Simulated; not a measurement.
# Real and imaginary parts of ε for MoTe₂

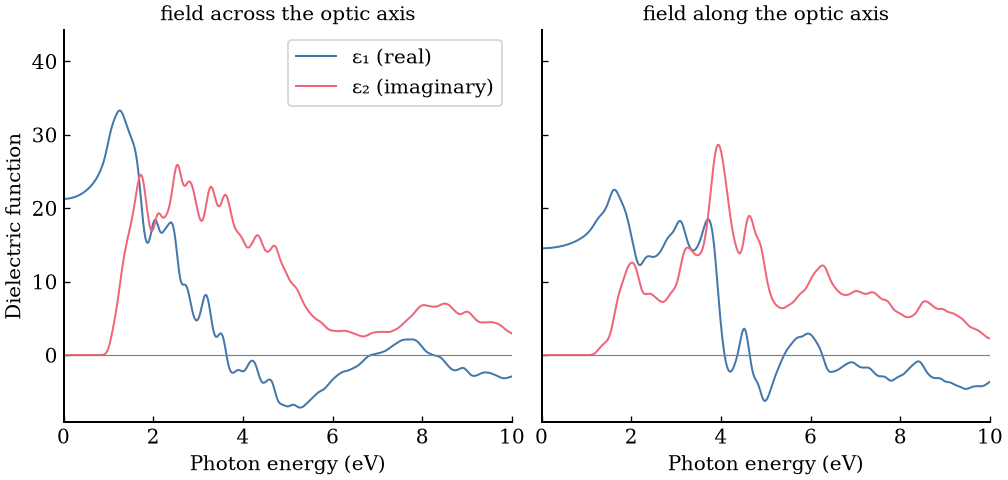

MoTe₂, hexagonal, space group P6₃/mmc (No. 194), a = 3.518 Å and c = 13.974 Å. The run used LDA, for independent particles, on a mesh of 9 × 9 × 2 k-points with the bands interpolated in between, with Gaussian lines of 0.17 eV full width.

With the ions held still, the dielectric constant at zero frequency is 21.27 with the field across the optic axis; its root, 4.61, is the refractive index between the lattice vibrations and the gap. ε₂ is largest at 2.5 eV (25.9) and almost as large at 1.7 eV, with further clear peaks at 3.3 and 3.6 eV. ε₁ first turns negative at 3.6 eV. With the field along the optic axis, ε₁ starts from 14.55 (an index of 3.81). ε₂ is largest at 4.0 eV, where it reaches 28.6, with further clear peaks at 2.0, 4.6 and 6.3 eV. ε₁ first turns negative at 4.1 eV. The smallest vertical gap is 1.03 eV.

Local fields are left out. The smallest gap of all, 0.76 eV, is indirect; the weak absorption that sets in there needs phonons and is missing here. Two errors of the gap work against each other: LDA as a rule makes it too small, and leaving out spin–orbit coupling, which is sizeable for Te, as a rule makes it too large.

Values given without a source come from calculations.

Cost of the run (SCF, optical response and bands, LDA, Te2Mo, 6 atoms, k-mesh 7×7×2, cutoff 420 eV, dense mesh 9×9×2): 2.2 min of wall time on 4 threads of Intel Xeon at 2.70GHz, shared host.
